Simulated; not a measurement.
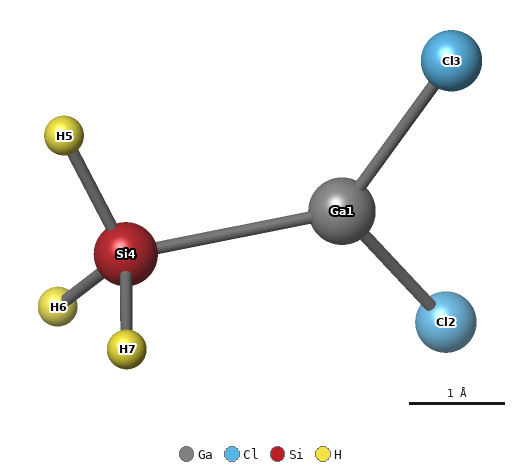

Fig. 1: The structure (ball-and-stick view, seen at a tilt; atoms are numbered from 1 in the order of the input). Sticks mark near contacts.

## GaSiH$_{3}$Cl$_{2}$: single-point calculation

- system: GaSiH$_{3}$Cl$_{2}$
- method: RKS wB97X-V/def2-TZVPP

The geometry comes from this level: PBE0-D4/def2-TZVP.

Input file:
```yaml
crystal:
  periodic: [false, false, false]
  atoms:
    - {symbol: Ga, position_ang: [-0.638383, 0.802735, -0.496028]}
    - {symbol: Cl, position_ang: [-1.732912, 0.265335, -2.257350]}
    - {symbol: Cl, position_ang: [-1.690877, 2.167518, 0.775922]}
    - {symbol: Si, position_ang: [1.564163, -0.010424, -0.022789]}
    - {symbol: H, position_ang: [1.792016, -0.005482, 1.443240]}
    - {symbol: H, position_ang: [1.710871, -1.383323, -0.566192]}
    - {symbol: H, position_ang: [2.534967, 0.898099, -0.686053]}
basis:
  gaussian: {orbitals: def2-TZVPP}
hamiltonian: {xc: {name: wB97X-V}}
```

Command:
```bash
dft run in.yaml --threads 8 --pin off --events-out ev --progress --plain --max-ram 19148MiB
```

Log:
```
Functional definition: wB97X-V
  name "wB97X-V"
  cite "Mardirossian & Head-Gordon, Phys. Chem. Chem. Phys. 16, 9904 (2014) doi:10.1039/C3CP54374A"
  cite "Becke, J. Chem. Phys. 107, 8554 (1997) doi:10.1063/1.475007"
  cite "Vydrov & Van Voorhis, J. Chem. Phys. 133, 244103 (2010) doi:10.1063/1.3521275"
  parameter omega = 0.3/bohr
  parameter cx = 0.167
  parameter cx1 = 0.603
  parameter cx2 = 1.194
  parameter css0 = 0.556
  parameter css1 = -0.257
  parameter cos0 = 1.219
  parameter cos1 = -1.850
  parameter b = 6.0
  parameter c = 0.01
  exchange = spin_sum(e_x_unif_sr(omega)*poly(b97_u_x, 1 - cx, cx1, cx2)) + cx*exact_x_sr(omega) + exact_x_lr(omega)
  correlation = spin_sum(e_c_pw_same_spin*poly(b97_u_same, css0, css1))
      + integral(e_c_pw_opposite_spin*poly(b97_u_opposite, cos0, cos1)) + vv10(b, c)
1491 factors; their error is unknown
278 factors; integrals over basis functions are off by at most 2.0e-5 eV
mean field evaluation 1: about -85342.4119 eV, gradient 2.9e1 eV
mean field evaluation 2: about -85343.0005 eV, gradient 3.2e1 eV
mean field evaluation 4: about -85344.1299 eV, gradient 1.3e0 eV
mean field evaluation 8: about -85344.3009 eV, gradient 2.6e-2 eV
mean field -85344.30087120 eV, -3136.3452085716 hartree, gradient 6.0e-5 eV, S^2 0.000000; 0 other end points of the search recorded, 0 dependent functions left out
reference -85344.30086906 eV, -3136.3452084933 hartree; 41, 41 occupied and 175, 175 virtual orbitals, 1491 factors
Total energy: -85344.30086906 eV, -3136.3452084933 hartree
```

Key numbers:

| quantity | value |
| --- | --- |
| outcome | converged |
| total energy | −85344.3009 eV |
| SCF solution under orbital rotations | stable |
| hardware | 8 threads of Arm Neoverse V1, 23 GiB of memory available, shared host |
| wall time | 3.4 s (CPU time 24 s) |
| peak memory | 0.72 GiB |
